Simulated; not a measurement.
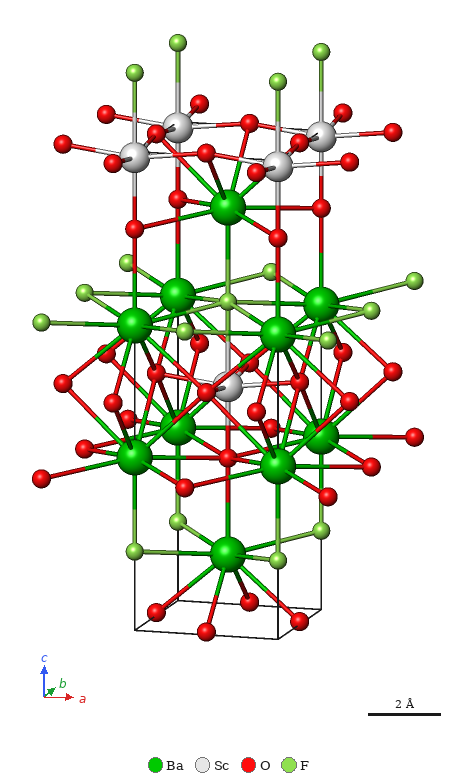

*The structure as given in the input (ball-and-stick view of the cell 2 times as large as that of the calculation, set on its symmetry axes, seen slightly off an axis; bonded neighbours outside the cell are drawn too). An atom can appear more than once, as a periodic image.*

## Single-point calculation, with input and output: Ba₂ScO₃F

- system: Ba₂ScO₃F (I4mm, 7 atoms in the cell)
- method: DFT r2SCAN, scalar-relativistic, plane waves, PAW, no spin polarisation

The structure derives from a Materials Project entry. Figures and captions count atoms from 1; the log counts them from 0 in places.

Log
```
Engine: dft, aarch64-unknown-linux-gnu
Pseudopotentials: kind: paw
Pseudopotential: Ba, paw, valence charge 10, recommended cutoff 500 eV (meta_gga), Ba.paw
Pseudopotential: Sc, paw, valence charge 11, recommended cutoff 500 eV (meta_gga), Sc.paw
Pseudopotential: O, paw, valence charge 6, recommended cutoff 500 eV (meta_gga), O.paw
Pseudopotential: F, paw, valence charge 7, recommended cutoff 500 eV (meta_gga), F.paw
Functional definition: r2SCAN
  parameter k0 = 0.174
  parameter k1 = 0.065
  parameter a1 = 4.9479
  exchange = r2scan_x(k0 = k0, k1 = k1, a1 = a1)
  correlation = r2scan_c
Crystal: 7 atoms, lattice volume = 117.891 Å³
Basis set: ecut = 500 eV, 2993 PW (Γ), exchange–correlation on 128×128×240 points (64 copies of the dense FFT grid, shifted against one another)
Bands: 35, of which v1, the nominal top of the filled ones, is band 28 counted from 1 (27 counted from 0)
Symmetry: 8 space group operations
Space group: I4mm (ITA 107), of the structure as read, at distance tolerance 4.9e-5 Å
k-points: 30 of 216 (time reversal used)
Non-local potential: Ba, projectors of the file, l = 0: 3, l = 1: 2, l = 2: 2, l = 3: 2
Non-local potential: Sc, projectors of the file, l = 0: 3, l = 1: 2, l = 2: 3, l = 3: 1
Non-local potential: O, projectors of the file, l = 0: 2, l = 1: 2, l = 2: 1
Non-local potential: F, projectors of the file, l = 0: 2, l = 1: 2, l = 2: 1
PAW form: soft (Blöchl's): semilocal exchange-correlation on the pseudo side does not see the compensation charge
PAW frozen core: Ba, regenerated for the run's functional (the file was generated under x = pbe(κ = 0.804, μ = 0.2195149727645171), c = pbe(β = 0.06672455060314922))
PAW frozen core: Sc, regenerated for the run's functional (the file was generated under x = pbe(κ = 0.804, μ = 0.2195149727645171), c = pbe(β = 0.06672455060314922))
PAW frozen core: O, regenerated for the run's functional (the file was generated under x = pbe(κ = 0.804, μ = 0.2195149727645171), c = pbe(β = 0.06672455060314922))
PAW frozen core: F, regenerated for the run's functional (the file was generated under x = pbe(κ = 0.804, μ = 0.2195149727645171), c = pbe(β = 0.06672455060314922))
PAW one-centre angular grid: Ba, 302 points (default); XC on 160 Gauss nodes
PAW one-centre angular grid: Sc, 590 points (default); XC on 160 Gauss nodes
PAW one-centre angular grid: O, 302 points (default); XC on 160 Gauss nodes
PAW one-centre angular grid: F, 302 points (default); XC on 160 Gauss nodes
Initial density: superposition of atomic densities (neutral atoms: chi_scale 0, normalization atom), corrected by the library's trained network
Initial wavefunctions: pseudopotential atomic-orbital guess
Functional: x = r2scan, c = r2scan; τ floored in thin density (d = 2e-4 eV/Å³)
SCF iter   1: F=—  HF=-16598.937683 eV  |F-HF|=—  |Δ(HF+E_count)|=         —  Δρ=1.24e-2  dr2=2.29e-1  dr2_τ=2.31e-1  ethr=1.77e-3  ⟨swp⟩=8.1  Hψ=5414  notcnv=0
preconditioner: auto → Resta (q_TF=auto, 2.410 Å⁻¹)  ε∞=4.0  [insulator: Δε(μ)=4.284 eV  Ē_g=12.849 eV  σ=0.050 eV  W_gap=1.00  n_scr=32 (ndim 8)  ℏωp=22.2 eV  f_vac=0.033  D(μ)=0.00/eV (n_scr^D=0)  ε∞_Penn≈4.0]
SCF iter   2: F=—  HF=-16599.145422 eV  |F-HF|=—  |Δ(HF+E_count)|=   2.08e-1  Δρ=5.78e-3  dr2=1.70e-2  dr2_τ=8.25e-3  ethr=4.08e-4  ⟨swp⟩=3.0  Hψ=2235  notcnv=0  defer=46
SCF iter   3: F=—  HF=-16599.142669 eV  |F-HF|=—  |Δ(HF+E_count)|=   2.75e-3  Δρ=2.35e-3  dr2=5.14e-3  dr2_τ=4.74e-4  ethr=3.04e-5  ⟨swp⟩=2.0  Hψ=1730  notcnv=0  defer=16
automatic band count: iteration 3 solves 34 bands in place of 35: the levels show a gap, and the empty bands left out lie too high to hold charge; the band table lists the bands solved (type scf.n_extra_bands for more)
SCF iter   4: F=—  HF=-16599.141485 eV  |F-HF|=—  |Δ(HF+E_count)|=   1.18e-3  Δρ=7.74e-4  dr2=5.44e-4  dr2_τ=1.10e-4  ethr=9.18e-6  ⟨swp⟩=2.0  Hψ=1706  notcnv=0  defer=16
SCF iter   5: F=—  HF=-16599.141436 eV  |F-HF|=—  |Δ(HF+E_count)|=   4.82e-5  Δρ=2.71e-4  dr2=5.79e-5  dr2_τ=1.13e-5  ethr=9.72e-7  ⟨swp⟩=2.0  Hψ=1567  notcnv=0  defer=16
SCF iter   6: F=—  HF=-16599.141447 eV  |F-HF|=—  |Δ(HF+E_count)|=   1.06e-5  Δρ=7.95e-5  dr2=5.51e-6  dr2_τ=7.50e-7  ethr=1.03e-7  ⟨swp⟩=2.0  Hψ=1581  notcnv=0  defer=16
SCF iter   7: F=—  HF=-16599.141450 eV  |F-HF|=—  |Δ(HF+E_count)|=   3.16e-6  Δρ=4.20e-5  dr2=1.34e-6  dr2_τ=1.88e-7  ethr=9.83e-9  ⟨swp⟩=2.0  Hψ=1665  notcnv=0  defer=16
SCF iter   8: F=-16599.141450 eV  HF=-16599.141450 eV  |F-HF|=1.25e-8  |Δ(HF+E_count)|=   1.24e-7  Δρ=7.83e-6  dr2=6.79e-8  dr2_τ=9.33e-9  ethr=1.79e-10  ⟨swp⟩=5.8  Hψ=4831  notcnv=0
SCF 1 converged in 8 iterations: F = -16599.141450 eV  dr2 = 6.79e-8
  greatest PAW one-centre occupation: 0.999 electrons in one spin orbital (limit 2), on the Sc atom at site 2 (counted from 0), in its partial waves of l = 1
```

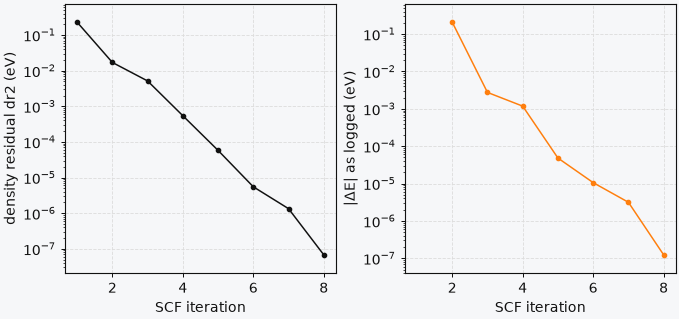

*Convergence of the self-consistent field: density residual dr2 and size of the energy change against the SCF iteration.*

The residual falls at every step.

```
SCF converged after 8 iterations
Free energy (F): -16599.141450 eV
Harris-Foulkes:  -16599.141450 eV  (|F-HF|=1.25e-8)
Internal energy: -16599.141450 eV  (E = F + TS)
E sigma→0 (E₀):  -16599.141450 eV
Fermi energy:    10.087795 eV
--- Per-component energies (eV) ---
  E_band       = -233.935595
  E_kinetic    = 1341.904642
  E_local      = -3319.605607  (includes V_loc(G=0)·N_el)
  E_nonlocal   = 403.757114
  E_hartree    = 1268.321301
  E_xc         = -721.534142
  E_vxc        = -881.187508  (∫ρ·V_xc dr)
  E_paw        = -12147.985390  (= ΣΔE_a)
  E_vpaw       = -368.947507  (= ΣTr[D̂ρ^β])
  E_aug_tail   = 0.004084  (compensation charges beyond the density's cutoff)
  E_vtau       = 53.492559  (kinetic-family band-sum trace: ∫τ·v_τ [+ j·A + Jᵃ·Aᵃ] dr)
  E_ewald      = -3423.778578
  E_core_change = -0.224874  (= ΣΔE_core)
  E_smearing   = -0.000000  (= −TS)
  E_closure    = -0.000000  (closes the sum)
  Σ components = -16599.141450   (vs F -16599.141450, Δ=0.00e0)
--- Forces (eV/Å), atoms counted from 1 ---
  atom   1  Ba     0.00000000    -0.00000000    -0.10207088
  atom   2  Ba    -0.00000000     0.00000000     0.06161812
  atom   3  Sc    -0.00000000     0.00000000    -0.08730372
  atom   4  O     -0.00000000     0.00000000     0.02423950
  atom   5  O     -0.00000000     0.00000000     0.02423950
  atom   6  O     -0.00000000     0.00000000     0.04942644
  atom   7  F      0.00000000    -0.00000000     0.03022064
  max |Σ_I F_I| component: 3.70e-4 eV/Å
--- Stress (GPa, compression-positive) ---
       -1.263285       0.000000      -0.000000
        0.000000      -1.263285      -0.000000
       -0.000000       0.000000      -1.609548
  P = ⅓ Tr σ = -1.3787 GPa (-13.787 kbar)
--- Band table (eV; the first three rows and the last of 30) ---
  k-point 0: bands = ["-40.6537", "-18.5344", "-18.3490", "-18.3490", "-18.2214", "-17.9757", "-15.4936", "-9.0352", "-8.4687", "-7.9695", "-2.9129", "-2.9129", "-2.9040", "-2.7565", "-2.7565", "-2.5037", "3.7398", "4.1644", "4.1644", "6.2994", "6.2994", "6.5930", "6.6107", "7.2575", "7.4774", "7.4774", "7.8722", "7.8722", "12.6306", "12.7232", "12.8998", "13.1795", "13.1795", "13.4946"]
  k-point 1: bands = ["-40.6537", "-18.5432", "-18.3491", "-18.3491", "-18.2010", "-17.9869", "-15.4947", "-9.0360", "-8.4687", "-7.9634", "-2.9380", "-2.9380", "-2.9185", "-2.7291", "-2.7291", "-2.5033", "3.7699", "4.1624", "4.1624", "6.2821", "6.2821", "6.6184", "6.6297", "7.1710", "7.4709", "7.4709", "7.8820", "7.8820", "12.5554", "12.6368", "12.8558", "13.2755", "13.2755", "13.9269"]
  k-point 2: bands = ["-40.6537", "-18.5587", "-18.3490", "-18.3490", "-18.1550", "-18.0163", "-15.4968", "-9.0370", "-8.4687", "-7.9518", "-2.9745", "-2.9745", "-2.9458", "-2.6880", "-2.6880", "-2.5034", "3.8294", "4.1584", "4.1584", "6.2479", "6.2479", "6.6341", "6.6971", "7.0179", "7.4587", "7.4587", "7.9009", "7.9009", "12.1979", "12.6495", "13.1180", "13.4827", "13.4827", "13.8077"]
  k-point 29: bands = ["-40.6496", "-18.4871", "-18.4871", "-18.4849", "-18.0405", "-17.9781", "-15.5474", "-8.2886", "-8.2872", "-7.9938", "-3.3951", "-3.2914", "-3.2904", "-2.9712", "-2.8594", "-2.5789", "3.7148", "4.2392", "4.2471", "5.1272", "5.7721", "5.8161", "6.6432", "6.6501", "7.1149", "7.6220", "7.7126", "8.1069", "13.1173", "13.3649", "13.6860", "14.7527", "14.8664", "14.8935"]
--- Bader charges: 7 sites ---
  site symbol  charge [e]  shift [e]
     0     Ba      1.5800     0.0000
     1     Ba      1.5434     0.0000
     2     Sc      2.0398     0.0012
     3      O     -1.4241     0.0004
     4      O     -1.4240     0.0004
     5      O     -1.4419     0.0005
     6      F     -0.8732     0.0000
  estimated error of the sums over rays = 5.0e-4 e
```

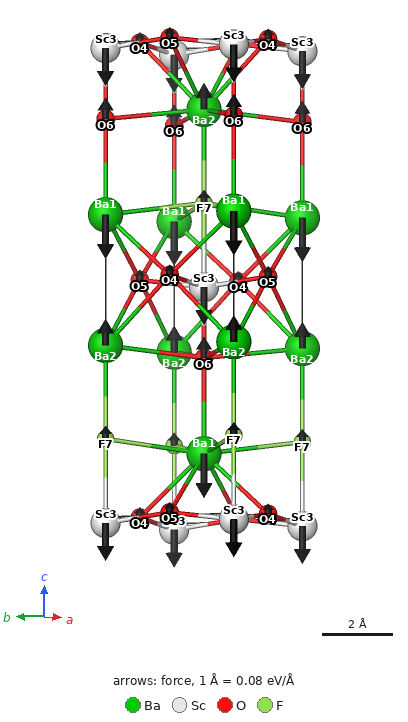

*Forces on the atoms as black arrows (ball-and-stick view of the cell 2 times as large as that of the calculation, set on its symmetry axes, seen at an oblique angle; atoms are numbered from 1 in the order of the input).*

The largest act on Ba1 (0.10 eV/Å); Sc3 (0.09 eV/Å); Ba2 (0.06 eV/Å); O6 (0.05 eV/Å). The geometry is not a stationary point of this energy.

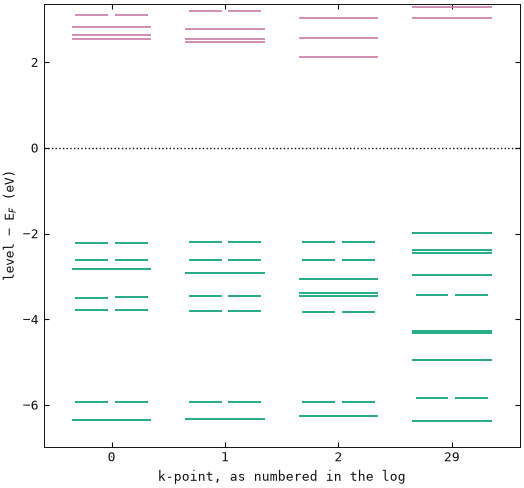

*Kohn–Sham levels near the Fermi level (dotted) at the few k-points that the log prints; levels within 0.02 eV of each other stand side by side.*

Among these points the highest filled and lowest empty levels are 4.09 eV apart; the gap on the full mesh, 3.96 eV, has an edge at a point that isn't printed.

The run was set up as follows.

Input file
```yaml
crystal:
  lattice:
    - [0.0, -4.16201376, 0.0]
    - [4.16201376, 0.0, 0.0]
    - [-2.08100688, 2.08100688, 6.80573775]
  atoms:
    - { symbol: Ba, position: [0.63659736, 0.63659736, 0.27319472] }
    - { symbol: Ba, position: [0.36134556, 0.36134556, 0.72269112] }
    - { symbol: Sc, position: [0.98739628, 0.98739628, 0.97479256] }
    - { symbol: O, position: [0.00597757, 0.50597757, 0.01195514] }
    - { symbol: O, position: [0.50597757, 0.00597757, 0.01195514] }
    - { symbol: O, position: [0.83817429, 0.83817429, 0.67634858] }
    - { symbol: F, position: [0.16453238, 0.16453238, 0.32906476] }
basis:
  ecutwfc: 500
  fft_grid_basis: typed
kpoints:
  mp_grid: { grid: [6, 6, 6] }
hamiltonian:
  xc: r2scan
  pseudopotentials: { kind: paw }
scf:
  occupations: { method: gaussian, width: 0.05 }
output:
  forces: true
  stress: true
  eigenvalues: true
  bader: true
  write_density: true
  volumetric_format: npy
```

Command:
```bash
dft run input.yaml --threads 2 --pin off --max-ram 4096MiB --backend cpu --events-out ev --progress --plain --runs-dir out
```

Key numbers

- outcome: converged
- space group (tolerance 0.01 Å): I4mm (107)
- electrons treated: 56
- free energy: −16599.1414 eV
- Fermi energy: 10.088 eV
- gap on the k-point mesh: 3.96 eV
- pressure: −1.38 GPa
- largest force (length of the vector): 0.102 eV/Å
- hardware: 2 threads of Arm Neoverse N1, 98 GiB of memory available, shared host
- wall time: 62 s (CPU time 2 min)
- peak memory: 0.64 GiB
